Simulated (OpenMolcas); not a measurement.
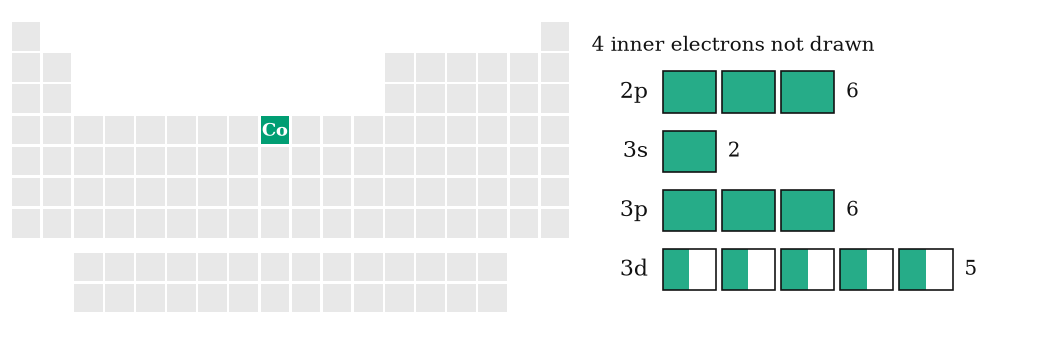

Left, the place of cobalt in the periodic table; right, the outer shells of the leading configuration of the lowest level: a box for each of the 2l + 1 orbitals, shaded by the share of the shell that is filled, with the electron count at the right.

Co⁴⁺: multiconfigurational calculation (part 1 of 2)

- system: Co⁴⁺, among 4 point charges of −2.4 e at 1.78 Å, tetrahedron (Td), whose field is part of the energies.
- method: state-averaged CASSCF, active space 5 electrons in the shell 3d, basis ANO-RCC-VTZP, DKH2 scalar Hamiltonian, spin-orbit coupling by RASSI with atomic mean-field integrals (OpenMolcas)

**Input file**
```
&GATEWAY
Coord
1

Co 0.0 0.0 0.0
Basis=ANO-RCC-VTZP
Group=NoSym
NoMove
AngMom=0.0 0.0 0.0
AMFI
XField
4 Angstrom 0
1.027683 1.027683 1.027683 -2.400000
1.027683 -1.027683 -1.027683 -2.400000
-1.027683 1.027683 -1.027683 -2.400000
-1.027683 -1.027683 1.027683 -2.400000
&SEWARD
&RASSCF
FileOrb=start.orb
Symmetry=1
Spin=6
nActEl=5 0 0
Inactive=9
Ras2=5
CIRoot=1 1 1
SDav=1
CIMx=300
Iter=120 100
PrWF=0.3
OrbListing=Nothing
MaxOrb=0
>>> COPY $Project.JobIph JOB001
&RASSCF
FileOrb=start.orb
Symmetry=1
Spin=4
nActEl=5 0 0
Inactive=9
Ras2=5
CIRoot=24 24 1
SDav=24
CIMx=300
Iter=120 100
PrWF=0.3
OrbListing=Nothing
MaxOrb=0
>>> COPY $Project.JobIph JOB002
&RASSCF
FileOrb=start.orb
Symmetry=1
Spin=2
nActEl=5 0 0
Inactive=9
Ras2=5
CIRoot=75 75 1
SDav=75
CIMx=300
Iter=120 100
PrWF=0.3
OrbListing=Nothing
MaxOrb=0
>>> COPY $Project.JobIph JOB003
&RASSI
NrOfJobIphs=3 1 24 75
1
1 2 3 4 5 6 7 8 9 10 11 12 13 14 15 16 17 18 19 20 21 22 23 24
1 2 3 4 5 6 7 8 9 10 11 12 13 14 15 16 17 18 19 20 21 22 23 24 25 26 27
28 29 30 31 32 33 34 35 36 37 38 39 40 41 42 43 44 45 46 47 48 49 50 51
52 53 54 55 56 57 58 59 60 61 62 63 64 65 66 67 68 69 70 71 72 73 74 75
IphNames
JOB001
JOB002
JOB003
EJob
SpinOrbit
DIPRint=1.0
SOCoupling=1000.0
Subsets=2
Property=9
'ANGMOM' 1 'ANGMOM' 2 'ANGMOM' 3 'MLTPL  1' 1 'MLTPL  1' 2 'MLTPL  1' 3
'AMFI' 1 'AMFI' 2 'AMFI' 3
SOProperty=3
'ANGMOM' 1 'ANGMOM' 2 'ANGMOM' 3
```

The file start.orb holds starting orbitals from an earlier step. A driver script formed the levels outside the program, from RASSI's spin-orbit matrix and the active-space energies, averaged over the components of each term or state.

Launched with:
```bash
OMP_NUM_THREADS=1 MOLCAS_MEM=1689 MOLCAS_PROJECT=a pymolcas a.inp > a.log  # once for each step of the input, in one work folder
```

**Output (extracts)**
```
--- SEWARD ---
Basis set label: CO.ANO-RCC...6S5P3D2F1G.

      Electronic valence basis set:
      ------------------
      Associated Effective Charge  27.000000 au
      Associated Actual Charge     27.000000 au
      Nuclear Model: Point charge

      Shell  nPrim  nBasis  Cartesian Spherical Contaminant
         s      21       6        X
         p      15       5        X
         d      10       3                 X
         f       6       2                 X
         g       4       1                 X
                  Relativistic Douglas-Kroll-Hess integrals:
                    - DKH order of Hamiltonian: 2
                    - DKH order of Properties : 0
                  Atomic mean-field integrals
--- RASSCF ---
Wave function specifications:
      -----------------------------

      Number of closed shell electrons          18
      Number of electrons in active shells       5
      Max number of holes in RAS1 space          0
      Max nr of electrons in RAS3 space          0
      Number of inactive orbitals                9
      Number of active orbitals                  5
      Number of secondary orbitals              45
      Spin quantum number                      2.5
      State symmetry                             1
Orbital specifications:
      -----------------------

      Symmetry species                           1
                                                 a
      Frozen orbitals                            0
      Inactive orbitals                          9
      Active orbitals                            5
      RAS1 orbitals                              0
      RAS2 orbitals                              5
      RAS3 orbitals                              0
      Secondary orbitals                        45
      Deleted orbitals                           0
      Number of basis functions                 59
      Number of CSFs                             1
      Number of root(s) required                 1
      Iter CI   SX   CI       RASSCF       Energy    max ROT     max BLB   max BLB  Level Ln srch  Step   QN
          iter iter root      energy       change     param      element    value   shift minimum  type update
 Nr of preliminary CI iterations:   1
      Total energies have been shifted. Add                -1000.00 au
        1   1   11    1  -398.69591110    0.00E+00  -2.16E-01*   9  23 1 -7.19E-01*  0.00   0.00    SX    NO
        2   1   12    1  -399.42291798   -7.27E-01* -2.44E-02    9  23 1  3.40E-01*  0.23   0.00    SX    NO
        3   1   11    1  -399.45825909   -3.53E-02*  2.16E-02    9  23 1 -5.89E-02*  0.09   0.00    SX    NO
        4   1   11    1  -399.46210977   -3.85E-03*  9.24E-03    9  23 1  4.24E-02*  0.16   0.00    SX    NO
        5   1   10    1  -399.46300952   -9.00E-04*  3.12E-03    9  23 1 -1.83E-02*  0.13   0.68    QN   YES
        6   1    7    1  -399.46326209   -2.53E-04*  8.71E-05    7  11 1  2.01E-04*  0.14   1.01    QN   YES
        7   1    7    1  -399.46326221   -1.13E-07*  3.20E-05    9  10 1  7.09E-05   0.14   1.05    QN   YES
        8   1    6    1  -399.46326222   -1.18E-08*  4.59E-06    3  21 1 -1.45E-05   0.14   1.00    QN   YES
        9   1    4    1  -399.46326222   -4.39E-10   4.98E-07    8  22 1 -2.10E-06   0.14   1.09    QN   YES
      Convergence after  9 iterations
       10   1    4    1  -399.46326222   -6.59E-12   4.98E-07    9  23 1 -2.92E-07   0.14   1.09    QN   YES
      Natural orbitals and occupation numbers for root  1
      sym 1:   1.000000   1.000000   1.000000   1.000000   1.000000
::    RASSCF root number  1 Total energy:  -1399.46326222
--- RASSCF ---
Wave function specifications:
      -----------------------------

      Number of closed shell electrons          18
      Number of electrons in active shells       5
      Max number of holes in RAS1 space          0
      Max nr of electrons in RAS3 space          0
      Number of inactive orbitals                9
      Number of active orbitals                  5
      Number of secondary orbitals              45
      Spin quantum number                      1.5
      State symmetry                             1
Orbital specifications:
      -----------------------

      Symmetry species                           1
                                                 a
      Frozen orbitals                            0
      Inactive orbitals                          9
      Active orbitals                            5
      RAS1 orbitals                              0
      RAS2 orbitals                              5
      RAS3 orbitals                              0
      Secondary orbitals                        45
      Deleted orbitals                           0
      Number of basis functions                 59
      Number of CSFs                            24
      Number of root(s) required                24
      Iter CI   SX   CI       RASSCF       Energy    max ROT     max BLB   max BLB  Level Ln srch  Step   QN
          iter iter root      energy       change     param      element    value   shift minimum  type update
 Nr of preliminary CI iterations:   1
      Total energies have been shifted. Add                -1000.00 au
        1   1   11    0  -399.21721721    0.00E+00   1.29E-02   14  31 1 -2.59E-02*  0.14   0.00    SX    NO
        2   1   11    0  -399.21855993   -1.34E-03* -3.74E-03    9  22 1 -1.95E-02*  0.11   0.00    SX    NO
        3   1   10    0  -399.21872360   -1.64E-04* -2.23E-03    9  22 1  6.69E-03*  0.12   0.00    SX    NO
        4   1   10    0  -399.21876066   -3.71E-05* -1.04E-03    9  22 1 -3.72E-03*  0.11   0.00    SX    NO
        5   1    9    0  -399.21876946   -8.81E-06* -3.49E-04    9  22 1  1.77E-03*  0.12   0.67    QN   YES
        6   1    4    0  -399.21877230   -2.83E-06*  1.86E-06   14  31 1 -4.66E-06   0.12   1.00    QN   YES
        7   1    3    0  -399.21877230   -8.98E-11  -4.38E-07    9  22 1 -1.11E-06   0.12   1.20    QN   YES
      Convergence after  7 iterations
        8   1    3    0  -399.21877230   -1.14E-11  -4.38E-07    9  13 1 -7.03E-08   0.12   1.20    QN   YES
      Natural orbitals and occupation numbers for root  1
      sym 1:   0.989751   0.650380   1.354053   0.954368   1.051449
      Natural orbitals and occupation numbers for root  2
      sym 1:   0.993530   0.666081   1.337768   0.934103   1.068519
      Natural orbitals and occupation numbers for root  3
      sym 1:   0.630640   0.992154   1.033225   1.371433   0.972549
::    RASSCF root number  1 Total energy:  -1399.27184268
::    RASSCF root number  2 Total energy:  -1399.27184268
::    RASSCF root number  3 Total energy:  -1399.27184268
::    RASSCF root number  4 Total energy:  -1399.27042986
::    RASSCF root number  5 Total energy:  -1399.27015534
::    RASSCF root number  6 Total energy:  -1399.27015534
::    RASSCF root number  7 Total energy:  -1399.27011205
::    RASSCF root number  8 Total energy:  -1399.27011205
::    RASSCF root number  9 Total energy:  -1399.27011205
::    RASSCF root number 10 Total energy:  -1399.23864486
::    RASSCF root number 11 Total energy:  -1399.23864486
::    RASSCF root number 12 Total energy:  -1399.23864486
::    RASSCF root number 13 Total energy:  -1399.22373508
::    RASSCF root number 14 Total energy:  -1399.22373508
::    RASSCF root number 15 Total energy:  -1399.22373508
::    RASSCF root number 16 Total energy:  -1399.22372587
::    RASSCF root number 17 Total energy:  -1399.22372587
::    RASSCF root number 18 Total energy:  -1399.14131724
::    RASSCF root number 19 Total energy:  -1399.13977257
::    RASSCF root number 20 Total energy:  -1399.13977257
::    RASSCF root number 21 Total energy:  -1399.13977257
::    RASSCF root number 22 Total energy:  -1399.13956798
::    RASSCF root number 23 Total energy:  -1399.13956798
::    RASSCF root number 24 Total energy:  -1399.13956798
--- RASSCF ---
Wave function specifications:
      -----------------------------

      Number of closed shell electrons          18
      Number of electrons in active shells       5
      Max number of holes in RAS1 space          0
      Max nr of electrons in RAS3 space          0
      Number of inactive orbitals                9
      Number of active orbitals                  5
      Number of secondary orbitals              45
      Spin quantum number                      0.5
      State symmetry                             1
Orbital specifications:
      -----------------------

      Symmetry species                           1
                                                 a
      Frozen orbitals                            0
      Inactive orbitals                          9
      Active orbitals                            5
      RAS1 orbitals                              0
      RAS2 orbitals                              5
      RAS3 orbitals                              0
      Secondary orbitals                        45
      Deleted orbitals                           0
      Number of basis functions                 59
      Number of CSFs                            75
      Number of root(s) required                75
      Iter CI   SX   CI       RASSCF       Energy    max ROT     max BLB   max BLB  Level Ln srch  Step   QN
          iter iter root      energy       change     param      element    value   shift minimum  type update
 Nr of preliminary CI iterations:   1
      Total energies have been shifted. Add                -1000.00 au
        1   1   10    0  -399.07301349    0.00E+00  -7.72E-03   10  27 1 -1.56E-02*  0.11   0.00    SX    NO
        2   1   10    0  -399.07349520   -4.82E-04*  2.32E-03    7  21 1 -1.30E-02*  0.10   0.00    SX    NO
        3   1   10    0  -399.07355696   -6.18E-05*  1.38E-03    7  21 1  4.62E-03*  0.11   0.00    SX    NO
        4   1    9    0  -399.07357145   -1.45E-05* -6.57E-04    7  21 1 -2.59E-03*  0.10   0.00    SX    NO
        5   1    9    0  -399.07357503   -3.58E-06* -2.23E-04    7  21 1  1.26E-03*  0.10   0.67    QN   YES
        6   1    4    0  -399.07357624   -1.21E-06* -9.29E-07    7  21 1 -2.39E-06   0.10   1.00    QN   YES
        7   1    2    0  -399.07357624   -2.00E-11  -9.65E-08    7  21 1 -6.80E-07   0.10   1.12    QN   YES
      Convergence after  7 iterations
        8   1    2    0  -399.07357624   -2.27E-13  -9.65E-08    7  24 1 -1.70E-07   0.10   1.12    QN   YES
      Natural orbitals and occupation numbers for root  1
      sym 1:   0.760527   0.759405   1.240544   0.996841   1.242684
      Natural orbitals and occupation numbers for root  2
      sym 1:   1.232432   0.762131   1.246616   0.769804   0.989017
      Natural orbitals and occupation numbers for root  3
      sym 1:   0.773190   1.230855   1.246710   0.763280   0.985965
::    RASSCF root number  1 Total energy:  -1399.19003439
::    RASSCF root number  2 Total energy:  -1399.19003439
::    RASSCF root number  3 Total energy:  -1399.19003439
::    RASSCF root number  4 Total energy:  -1399.18930203
::    RASSCF root number  5 Total energy:  -1399.18930203
::    RASSCF root number  6 Total energy:  -1399.18930203
::    RASSCF root number  7 Total energy:  -1399.18918435
::    RASSCF root number  8 Total energy:  -1399.18851411
::    RASSCF root number  9 Total energy:  -1399.18851411
::    RASSCF root number 10 Total energy:  -1399.18851411
::    RASSCF root number 11 Total energy:  -1399.18847847
::    RASSCF root number 12 Total energy:  -1399.18820012
::    RASSCF root number 13 Total energy:  -1399.18820012
::    RASSCF root number 14 Total energy:  -1399.15592276
::    RASSCF root number 15 Total energy:  -1399.15592276
::    RASSCF root number 16 Total energy:  -1399.15592276
::    RASSCF root number 17 Total energy:  -1399.15143863
::    RASSCF root number 18 Total energy:  -1399.15143863
::    RASSCF root number 19 Total energy:  -1399.14554482
::    RASSCF root number 20 Total energy:  -1399.14554482
::    RASSCF root number 21 Total energy:  -1399.14554482
::    RASSCF root number 22 Total energy:  -1399.14429324
::    RASSCF root number 23 Total energy:  -1399.14183493
::    RASSCF root number 24 Total energy:  -1399.14183493
::    RASSCF root number 25 Total energy:  -1399.14183493
::    RASSCF root number 26 Total energy:  -1399.12591439
::    RASSCF root number 27 Total energy:  -1399.12591439
::    RASSCF root number 28 Total energy:  -1399.12591439
::    RASSCF root number 29 Total energy:  -1399.12514766
::    RASSCF root number 30 Total energy:  -1399.12514766
```

(Continued in part 2.) Outcome of the run: converged.

The OpenMolcas run behind this needed 24 s (wall time) on one thread of Arm Neoverse V2. The host was shared with other jobs, which can slow a run.
